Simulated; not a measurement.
# Si₃₆C₃₆O (charge −1): geometry relaxation (part 1 of 4)

The run: geometry relaxation of Si₃₆C₃₆O (defect cell, 73 atoms in the cell, total charge −1). Method and program: DFT PBE, scalar-relativistic, plane waves, PAW, spin-polarised.

The structure derives from a Materials Project entry. It belongs to a series of runs on one base structure; here: O interstitial, charge -1, atoms relaxed at the host's cell.

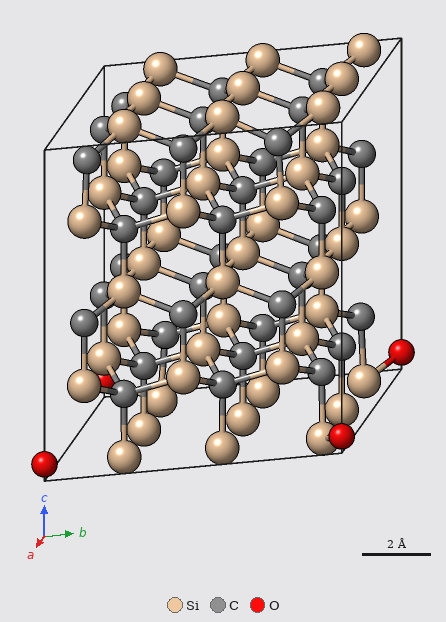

Figure 1. The input geometry (ball-and-stick view of the cell of the calculation, seen slightly off an axis). An atom can appear more than once, as a periodic image.

The input:
```yaml
crystal:
  lattice:
    - [4.6379047771, -8.0330867146, 0.0]
    - [4.6379047771, 8.0330867146, 0.0]
    - [0.0, 0.0, 10.1485845747]
  atoms:
    - { symbol: Si, position: [0.5554724274, 0.1109448549, 0.2481454307] }
    - { symbol: Si, position: [0.5557798116, 0.1115596232, 0.7493938622] }
    - { symbol: Si, position: [0.2221842963, 0.1110921481, 0.2500424857] }
    - { symbol: Si, position: [0.2242672687, 0.1121336343, 0.7460633599] }
    - { symbol: Si, position: [0.8889078519, 0.1110921481, 0.2500424857] }
    - { symbol: Si, position: [0.8878663657, 0.1121336343, 0.7460633599] }
    - { symbol: Si, position: [0.5554724274, 0.4445275726, 0.2481454307] }
    - { symbol: Si, position: [0.5557798116, 0.4442201884, 0.7493938622] }
    - { symbol: Si, position: [0.2237045275, 0.4474090549, 0.2512523567] }
    - { symbol: Si, position: [0.2216976043, 0.4433952086, 0.7519734666] }
    - { symbol: Si, position: [0.8890551451, 0.4445275726, 0.2481454307] }
    - { symbol: Si, position: [0.8884403768, 0.4442201884, 0.7493938622] }
    - { symbol: Si, position: [0.5525909451, 0.7762954725, 0.2512523567] }
    - { symbol: Si, position: [0.5566047914, 0.7783023957, 0.7519734666] }
    - { symbol: Si, position: [0.2237045275, 0.7762954725, 0.2512523567] }
    - { symbol: Si, position: [0.2216976043, 0.7783023957, 0.7519734666] }
    - { symbol: Si, position: [0.8889078519, 0.7778157037, 0.2500424857] }
    - { symbol: Si, position: [0.8878663657, 0.7757327313, 0.7460633599] }
    - { symbol: Si, position: [0.7774171706, 0.2225828294, 0.4980376156] }
    - { symbol: Si, position: [0.7764980554, 0.2235019446, 0.9969844962] }
    - { symbol: Si, position: [0.4451656588, 0.2225828294, 0.4980376156] }
    - { symbol: Si, position: [0.4470038892, 0.2235019446, 0.9969844962] }
    - { symbol: Si, position: [0.1114202139, 0.2228404277, 0.4991605877] }
    - { symbol: Si, position: [0.1050300746, 0.2100601491, 0.9995564791], spin: 0.1 }
    - { symbol: Si, position: [0.7774171706, 0.5548343412, 0.4980376156] }
    - { symbol: Si, position: [0.7764980554, 0.5529961108, 0.9969844962] }
    - { symbol: Si, position: [0.4443297004, 0.5556702996, 0.5011178869] }
    - { symbol: Si, position: [0.444219403, 0.555780597, 0.9990479657] }
    - { symbol: Si, position: [0.1113405991, 0.5556702996, 0.5011178869] }
    - { symbol: Si, position: [0.1115611939, 0.555780597, 0.9990479657] }
    - { symbol: Si, position: [0.7771595723, 0.8885797861, 0.4991605877] }
    - { symbol: Si, position: [0.7899398509, 0.8949699254, 0.9995564791], spin: 0.1 }
    - { symbol: Si, position: [0.4443297004, 0.8886594009, 0.5011178869] }
    - { symbol: Si, position: [0.444219403, 0.8884388061, 0.9990479657] }
    - { symbol: Si, position: [0.1114202139, 0.8885797861, 0.4991605877] }
    - { symbol: Si, position: [0.1050300746, 0.8949699254, 0.9995564791], spin: 0.1 }
    - { symbol: C, position: [0.5552138961, 0.1104277923, 0.4383765334] }
    - { symbol: C, position: [0.5554662516, 0.1109325032, 0.9388273539] }
    - { symbol: C, position: [0.222958319, 0.1114791595, 0.4399563131] }
    - { symbol: C, position: [0.23769424, 0.11884712, 0.9295064475], spin: 0.1 }
    - { symbol: C, position: [0.8885208405, 0.1114791595, 0.4399563131] }
    - { symbol: C, position: [0.88115288, 0.11884712, 0.9295064475], spin: 0.1 }
    - { symbol: C, position: [0.5552138961, 0.4447861039, 0.4383765334] }
    - { symbol: C, position: [0.5554662516, 0.4445337484, 0.9388273539] }
    - { symbol: C, position: [0.222837969, 0.4456759379, 0.4414853306] }
    - { symbol: C, position: [0.221072687, 0.4421453741, 0.9417117005] }
    - { symbol: C, position: [0.8895722077, 0.4447861039, 0.4383765334] }
    - { symbol: C, position: [0.8890674968, 0.4445337484, 0.9388273539] }
    - { symbol: C, position: [0.5543240621, 0.777162031, 0.4414853306] }
    - { symbol: C, position: [0.5578546259, 0.778927313, 0.9417117005] }
    - { symbol: C, position: [0.222837969, 0.777162031, 0.4414853306] }
    - { symbol: C, position: [0.221072687, 0.778927313, 0.9417117005] }
    - { symbol: C, position: [0.8885208405, 0.777041681, 0.4399563131] }
    - { symbol: C, position: [0.88115288, 0.76230576, 0.9295064475], spin: 0.1 }
    - { symbol: C, position: [0.7775456989, 0.2224543011, 0.1882847224] }
    - { symbol: C, position: [0.7769906953, 0.2230093047, 0.6862521209] }
    - { symbol: C, position: [0.4449086022, 0.2224543011, 0.1882847224] }
    - { symbol: C, position: [0.4460186093, 0.2230093047, 0.6862521209] }
    - { symbol: C, position: [0.1141590698, 0.2283181396, 0.1971414212], spin: 0.1 }
    - { symbol: C, position: [0.1112013761, 0.2224027522, 0.687588799] }
    - { symbol: C, position: [0.7775456989, 0.5550913978, 0.1882847224] }
    - { symbol: C, position: [0.7769906953, 0.5539813907, 0.6862521209] }
    - { symbol: C, position: [0.4442556807, 0.5557443193, 0.1901565785] }
    - { symbol: C, position: [0.4443962188, 0.5556037812, 0.6908204821] }
    - { symbol: C, position: [0.1114886385, 0.5557443193, 0.1901565785] }
    - { symbol: C, position: [0.1112075624, 0.5556037812, 0.6908204821] }
    - { symbol: C, position: [0.7716818604, 0.8858409302, 0.1971414212], spin: 0.1 }
    - { symbol: C, position: [0.7775972478, 0.8887986239, 0.687588799] }
    - { symbol: C, position: [0.4442556807, 0.8885113615, 0.1901565785] }
    - { symbol: C, position: [0.4443962188, 0.8887924376, 0.6908204821] }
    - { symbol: C, position: [0.1141590698, 0.8858409302, 0.1971414212], spin: 0.1 }
    - { symbol: C, position: [0.1112013761, 0.8887986239, 0.687588799] }
    - { symbol: O, position: [0.0, 0.0, 0.0506819448], spin: 0.1 }
  host:
    lattice:
      - [3.0919365181, 0.0, 0.0]
      - [-1.545968259, 2.6776955715, 0.0]
      - [0.0, 0.0, 5.0742922873]
    atoms:
      - { symbol: Si, position: [0.3333333333, 0.6666666667, 0.4995817071] }
      - { symbol: Si, position: [0.6666666667, 0.3333333333, 0.9995817071] }
      - { symbol: C, position: [0.3333333333, 0.6666666667, 0.8754182929] }
      - { symbol: C, position: [0.6666666667, 0.3333333333, 0.3754182929] }
total_charge: -1
basis:
  ecutwfc: 420
  xc_grid: 2
kpoints:
  mp_grid: { grid: [1, 1, 1], shift: [0.0, 0.0, 0.0] }
hamiltonian:
  xc: pbe
scf:
  occupations: { method: gaussian, width: 0.01 }
output:
  forces: true
  stress: false
  eigenvalues: true
  populations: true
  charged_corrections:
    defect_position: [0.0, 0.0, 0.08333333]
    epsilon: [[10.2149, 0.0, 0.0], [0.0, 10.2149, 0.0], [0.0, 0.0, 11.3839]]
magnetization:
  spin_polarized: true
relax:
  adjacent_minimum: "off"
  f_tol: 0.025
  max_steps: 45
```

Machine: 4 threads of Intel Xeon (Sapphire Rapids), 32 GiB of memory available, shared host.

Launch command:
```bash
dft run input.yaml --threads 4 --pin off --max-ram 10240MiB --backend cpu --events-out ev --progress --plain --runs-dir out
```

The program's output:
```
Engine: dft, x86_64-unknown-linux-gnu
Pseudopotentials: kind: paw
Pseudopotential: Si, paw, valence charge 4, recommended cutoff 420 eV (normal), Si.paw
Pseudopotential: C, paw, valence charge 4, recommended cutoff 420 eV (normal), C.paw
Pseudopotential: O, paw, valence charge 6, recommended cutoff 420 eV (normal), O.paw
Functional definition: PBE
  parameter kappa = 0.804
  parameter beta = 0.06672455060314922
  exchange = pbe_x(kappa = kappa, mu = beta*pi^2/3)
  correlation = pbe_c(beta = beta)
Crystal: 73 atoms, lattice volume = 756.205 Å³
Basis set: ecut = 420 eV, 14817 PW (Γ), exchange–correlation on 128×128×144 points (8 copies of the dense FFT grid, shifted against one another)
Bands: 221, of which v1, the nominal top of the filled ones, is band 148 counted from 1 (147 counted from 0)
Symmetry: 6 space group operations
Space group: P3m1 (ITA 156), of the structure as read, at distance tolerance 9.1e-5 Å
Magnetic group: BNS 156.49 (UNI 1279), of the structure as read, at distance tolerance 9.1e-5 Å
k-points: 1
Non-local potential: Si, projectors of the file, l = 0: 2, l = 1: 2, l = 2: 2
Non-local potential: C, projectors of the file, l = 0: 2, l = 1: 2, l = 2: 1
Non-local potential: O, projectors of the file, l = 0: 2, l = 1: 2, l = 2: 1
PAW form: soft (Blöchl's): semilocal exchange-correlation on the pseudo side does not see the compensation charge
PAW one-centre angular grid: Si, 110 points (default); XC on 64 Gauss nodes
PAW one-centre angular grid: C, 110 points (default); XC on 64 Gauss nodes
PAW one-centre angular grid: O, 110 points (default); XC on 64 Gauss nodes
Initial density: superposition of atomic densities (chi_scale 0.1, normalization cell, long waves kept (reshape's long-wave potential 0.52 eV rms))
Starting moments: Σ|m| = 1 μB on 10 of 73 sites
Initial wavefunctions: pseudopotential atomic-orbital guess
Functional: x = pbe(κ = 0.804, μ = 0.2195149727645171), c = pbe(β = 0.06672455060314922)
SCF iter   1: F=—  HF=-32550.707331 eV  |F-HF|=—  |Δ(HF+E_count)|=         —  Δρ=8.07e-2 (↑7.74e-2 ↓8.07e-2)  dr2=2.41e2  dr2_m=4.70e-1  M=1.000 μB ∫|m|=1.068 μB  β_m=0.30  ethr=3.10e-3  ⟨swp⟩=6.0  Hψ=1903  notcnv=0  defer=34
preconditioner: auto → Resta (q_TF=auto, 2.332 Å⁻¹)  ε∞=4.4  [insulator: Δε(μ)=0.125 eV  Ē_g=12.573 eV  σ=0.010 eV  W_gap=1.00  n_scr=156 (ndim 8)  ℏωp=23.2 eV  f_vac=0.000  D(μ)=0.00/eV (n_scr^D=0)  ε∞_Penn≈4.4]
spin=Collinear: Resta preconditioning applied to the charge; magnetization (m = ρ↑ − ρ↓) channel mixes plain (no charge-response kernel on spin).
SCF iter   2: F=—  HF=-32500.074495 eV  |F-HF|=—  |Δ(HF+E_count)|=    5.06e1  Δρ=4.35e-2 (↑4.32e-2 ↓4.35e-2)  dr2=7.10e1  dr2_m=1.29e-1  M=1.000 μB ∫|m|=1.093 μB  β_m=0.30  ethr=3.10e-3  ⟨swp⟩=3.5  Hψ=845  notcnv=0  defer=130
SCF iter   3: F=—  HF=-32480.785296 eV  |F-HF|=—  |Δ(HF+E_count)|=    1.93e1  Δρ=1.83e-2 (↑1.60e-2 ↓1.83e-2)  dr2=5.63e0  dr2_m=7.26e-2  M=1.000 μB ∫|m|=1.060 μB  β_m=0.30  ethr=3.10e-3  ⟨swp⟩=3.0  Hψ=830  notcnv=0  defer=130
SCF iter   4: F=—  HF=-32480.224867 eV  |F-HF|=—  |Δ(HF+E_count)|=   5.60e-1  Δρ=1.05e-2 (↑8.39e-3 ↓1.05e-2)  dr2=2.41e0  dr2_m=2.63e-2  M=1.000 μB ∫|m|=1.072 μB  β_m=0.30  ethr=1.91e-3  ⟨swp⟩=2.5  Hψ=823  notcnv=0  defer=130
SCF iter   5: F=—  HF=-32480.016964 eV  |F-HF|=—  |Δ(HF+E_count)|=   2.08e-1  Δρ=5.62e-3 (↑5.37e-3 ↓5.62e-3)  dr2=5.39e-1  dr2_m=1.48e-2  M=1.000 μB ∫|m|=1.081 μB  β_m=0.30  ethr=8.16e-4  ⟨swp⟩=2.5  Hψ=613  notcnv=0  defer=130
Mixer restart at iter 5: flushing history
spin-set hold released at iteration 5 (site moments contracting): the magnetisation degrees of freedom join the quasi-Newton model from the next iteration; the mixer history was flushed
SCF iter   6: F=—  HF=-32480.016913 eV  |F-HF|=—  |Δ(HF+E_count)|=   5.08e-5  Δρ=4.07e-3 (↑3.85e-3 ↓4.07e-3)  dr2=2.93e-1  dr2_m=9.43e-3  M=1.000 μB ∫|m|=1.092 μB  β_m=0.65  ethr=1.83e-4  ⟨swp⟩=2.0  Hψ=517  notcnv=0  defer=130
SCF iter   7: F=—  HF=-32480.066384 eV  |F-HF|=—  |Δ(HF+E_count)|=   4.95e-2  Δρ=6.29e-4 (↑6.29e-4 ↓6.27e-4)  dr2=1.12e-2  dr2_m=3.55e-5  M=1.000 μB ∫|m|=1.134 μB  β_m=0.70  ethr=9.94e-5  ⟨swp⟩=3.0  Hψ=624  notcnv=0  defer=130
SCF iter   8: F=—  HF=-32480.075529 eV  |F-HF|=—  |Δ(HF+E_count)|=   9.14e-3  Δρ=4.94e-4 (↑2.69e-4 ↓4.94e-4)  dr2=4.87e-3  dr2_m=1.40e-4  M=1.000 μB ∫|m|=1.143 μB  β_m=0.60  ethr=3.79e-6  ⟨swp⟩=2.0  Hψ=624  notcnv=0  defer=130
SCF iter   9: F=—  HF=-32480.075430 eV  |F-HF|=—  |Δ(HF+E_count)|=   9.89e-5  Δρ=1.78e-4 (↑1.32e-4 ↓1.78e-4)  dr2=4.38e-4  dr2_m=2.19e-5  M=1.000 μB ∫|m|=1.145 μB  β_m=0.78  ethr=1.65e-6  ⟨swp⟩=2.0  Hψ=608  notcnv=0  defer=130
SCF iter  10: F=—  HF=-32480.075830 eV  |F-HF|=—  |Δ(HF+E_count)|=   4.00e-4  Δρ=2.41e-5 (↑2.29e-5 ↓2.41e-5)  dr2=1.15e-5  dr2_m=4.02e-7  M=1.000 μB ∫|m|=1.146 μB  β_m=0.80  ethr=1.49e-7  ⟨swp⟩=2.0  Hψ=612  notcnv=0  defer=130
SCF iter  11: F=-32480.075843 eV  HF=-32480.075843 eV  |F-HF|=2.91e-7  |Δ(HF+E_count)|=   1.28e-5  Δρ=5.22e-6 (↑5.03e-6 ↓5.22e-6)  dr2=6.18e-7  dr2_m=3.79e-8  M=1.000 μB ∫|m|=1.146 μB  ethr=3.91e-9  ⟨swp⟩=15.0  Hψ=2799  notcnv=0
SCF 1 converged in 11 iterations: F = -32480.075843 eV  dr2 = 6.18e-7
  greatest PAW one-centre occupation: 0.883 electrons in one spin orbital (limit 2), on the O atom at site 72 (counted from 0), in its partial waves of l = 0
relax step   1: F+E_penalty+E_count = -32480.07584293 eV  Δ(F+E_penalty+E_count) = +0.000e0 eV  max|allowed force component| = 2.719e-1 eV/Å  Δτ_max = 0.0000 Å  (11 SCF iters, dr2 threshold 1.56e-5 eV, accepted)
Initial density: handed on by an earlier stage of this run
Starting moments: Σ|m| = 1 μB on 10 of 73 sites; this step starts from the density that it was given
Initial wavefunctions: those handed on with the density
iter 1 solved again at ethr=1.49e-6 eV; its pass at ethr=3.10e-3 eV (dr2=4.39e-3 eV) is discarded
SCF iter   1: F=—  HF=-32480.096750 eV  |F-HF|=—  |Δ(HF+E_count)|=         —  Δρ=3.86e-4 (↑3.60e-4 ↓3.86e-4)  dr2=4.51e-3  dr2_m=6.58e-5  M=1.000 μB ∫|m|=1.145 μB  β_m=0.30  ethr=1.49e-6  ⟨swp⟩=2.0  Hψ=1164  notcnv=0  defer=130
preconditioner: auto → Resta (q_TF=auto, 2.332 Å⁻¹)  ε∞=5.0  [insulator: Δε(μ)=0.129 eV  Ē_g=11.649 eV  σ=0.010 eV  W_gap=1.00  n_scr=156 (ndim 8)  ℏωp=23.2 eV  f_vac=0.000  D(μ)=0.00/eV (n_scr^D=0)  ε∞_Penn≈5.0]
spin=Collinear: Resta preconditioning applied to the charge; magnetization (m = ρ↑ − ρ↓) channel mixes plain (no charge-response kernel on spin).
SCF iter   2: F=—  HF=-32480.095942 eV  |F-HF|=—  |Δ(HF+E_count)|=   8.08e-4  Δρ=2.67e-4 (↑2.52e-4 ↓2.67e-4)  dr2=2.14e-3  dr2_m=3.65e-5  M=1.000 μB ∫|m|=1.145 μB  β_m=0.63  ethr=1.49e-6  ⟨swp⟩=1.0  Hψ=312  notcnv=0  defer=130
SCF iter   3: F=—  HF=-32480.095284 eV  |F-HF|=—  |Δ(HF+E_count)|=   6.58e-4  Δρ=8.05e-5 (↑3.06e-5 ↓8.05e-5)  dr2=7.73e-5  dr2_m=9.23e-6  M=1.000 μB ∫|m|=1.145 μB  β_m=0.63  ethr=7.25e-7  ⟨swp⟩=2.5  Hψ=562  notcnv=0  defer=130
SCF iter   4: F=—  HF=-32480.095280 eV  |F-HF|=—  |Δ(HF+E_count)|=   3.95e-6  Δρ=2.82e-5 (↑2.82e-5 ↓2.26e-5)  dr2=1.65e-5  dr2_m=1.48e-7  M=1.000 μB ∫|m|=1.145 μB  β_m=0.64  ethr=2.62e-8  ⟨swp⟩=2.0  Hψ=607  notcnv=0  defer=130
iter 5 did not close the SCF: its close was put off for a magnetic moment that had not settled (scf_convergence_deferred on its scf_iter line)
SCF iter   5: F=-32480.095279 eV  HF=-32480.095279 eV  |F-HF|=4.72e-7  |Δ(HF+E_count)|=   5.80e-7  Δρ=1.15e-5 (↑8.76e-6 ↓1.15e-5)  dr2=2.03e-6  dr2_m=2.59e-7  M=1.000 μB ∫|m|=1.145 μB  β_m=0.66  ethr=1.57e-9  ⟨swp⟩=10.0  Hψ=2085  notcnv=0
iter 6 did not close the SCF: its close was put off for a magnetic moment that had not settled (scf_convergence_deferred on its scf_iter line)
SCF iter   6: F=-32480.095279 eV  HF=-32480.095279 eV  |F-HF|=1.90e-8  |Δ(HF+E_count)|=   1.96e-7  Δρ=3.27e-6 (↑2.94e-6 ↓3.27e-6)  dr2=1.81e-7  dr2_m=2.91e-8  M=1.000 μB ∫|m|=1.146 μB  β_m=0.79  ethr=6.90e-10  ⟨swp⟩=1.5  Hψ=1024  notcnv=0
SCF iter   7: F=-32480.095279 eV  HF=-32480.095279 eV  |F-HF|=2.17e-9  |Δ(HF+E_count)|=   6.46e-8  Δρ=6.80e-7 (↑5.33e-7 ↓6.80e-7)  dr2=8.13e-9  dr2_m=9.03e-10  M=1.000 μB ∫|m|=1.146 μB  ethr=6.14e-11  ⟨swp⟩=1.0  Hψ=1057  notcnv=0
SCF 2 converged in 7 iterations: F = -32480.095279 eV  dr2 = 8.13e-9
[... from here on the iterations of each SCF are left out, up to the last one ...]
relax step   2: F+E_penalty+E_count = -32480.09527936 eV  Δ(F+E_penalty+E_count) = -1.944e-2 eV  max|allowed force component| = 1.642e-1 eV/Å  Δτ_max = 0.0065 Å  (7 SCF iters, dr2 threshold 4.62e-6 eV, accepted)
preconditioner: auto → Resta (q_TF=auto, 2.332 Å⁻¹)  ε∞=5.0  [insulator: Δε(μ)=0.094 eV  Ē_g=11.649 eV  σ=0.010 eV  W_gap=1.00  n_scr=156 (ndim 8)  ℏωp=23.2 eV  f_vac=0.000  D(μ)=0.00/eV (n_scr^D=0)  ε∞_Penn≈5.0]
spin=Collinear: Resta preconditioning applied to the charge; magnetization (m = ρ↑ − ρ↓) channel mixes plain (no charge-response kernel on spin).
SCF 3 converged in 7 iterations: F = -32480.106452 eV  dr2 = 5.86e-9
relax step   3: F+E_penalty+E_count = -32480.10645173 eV  Δ(F+E_penalty+E_count) = -1.117e-2 eV  max|allowed force component| = 6.496e-2 eV/Å  Δτ_max = 0.0069 Å  (7 SCF iters, dr2 threshold 1.68e-6 eV, accepted)
spin=Collinear: Resta preconditioning applied to the charge; magnetization (m = ρ↑ − ρ↓) channel mixes plain (no charge-response kernel on spin).
SCF 4 converged in 6 iterations: F = -32480.106805 eV  dr2 = 1.13e-8
relax step   4: F+E_penalty+E_count = -32480.10680520 eV  Δ(F+E_penalty+E_count) = -3.535e-4 eV  max|allowed force component| = 1.731e-2 eV/Å  Δτ_max = 0.0080 Å  (6 SCF iters, dr2 threshold 6.61e-7 eV, accepted)
iter 1 solved again at ethr=3.86e-12 eV; its pass at ethr=3.10e-3 eV (dr2=1.14e-8 eV) is discarded
SCF iter   1: F=—  HF=-32480.106805 eV  |F-HF|=—  |Δ(HF+E_count)|=         —  Δρ=7.11e-7 (↑6.66e-7 ↓7.11e-7)  dr2=1.14e-8  dr2_m=2.56e-10  M=1.000 μB ∫|m|=1.145 μB  β_m=0.30  ethr=3.86e-12  ⟨swp⟩=1.0  Hψ=1036  notcnv=0
spin=Collinear: Resta preconditioning applied to the charge; magnetization (m = ρ↑ − ρ↓) channel mixes plain (no charge-response kernel on spin).
SCF iter   2: F=-32480.106805 eV  HF=-32480.106805 eV  |F-HF|=3.73e-9  |Δ(HF+E_count)|=   2.42e-9  Δρ=5.37e-7 (↑5.14e-7 ↓5.37e-7)  dr2=6.89e-9  dr2_m=1.32e-10  M=1.000 μB ∫|m|=1.145 μB  ethr=3.85e-12  ⟨swp⟩=2.0  Hψ=743  notcnv=0
SCF 5 converged in 2 iterations: F = -32480.106805 eV  dr2 = 6.89e-9
relax step   5: F+E_penalty+E_count = -32480.10680520 eV  Δ(F+E_penalty+E_count) = -7.567e-10 eV  max|allowed force component| = 1.731e-2 eV/Å  Δτ_max = 0.0000 Å  (2 SCF iters, accepted)
```

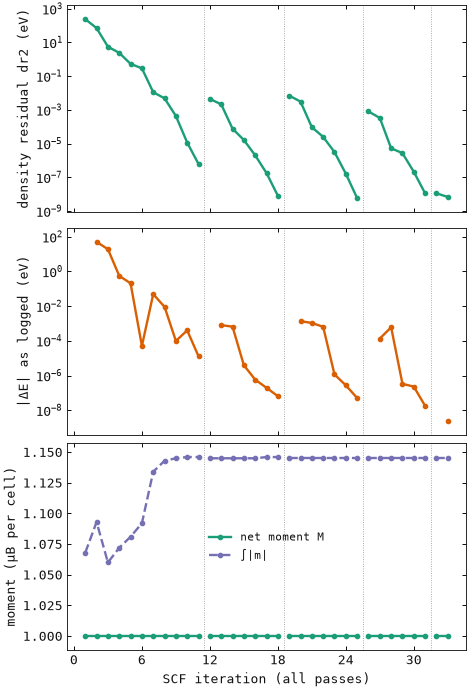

Figure 2. Convergence of the self-consistent field: density residual dr2, size of the energy change and magnetic moment against the SCF iteration. The dotted lines part the SCF passes of the relaxation: geometry steps, rejected trials and re-solves on a re-selected basis. The 5 passes take 2 to 11 iterations each, 33 in all. The net moment stays at 1.0 μB per cell.

Time and hardware: the PBE relaxation behind this (73 atoms in its input) needed 27 s on 4 threads of Intel Xeon Platinum 8488C (Sapphire Rapids). The machine was shared with other jobs. The program was a development build.
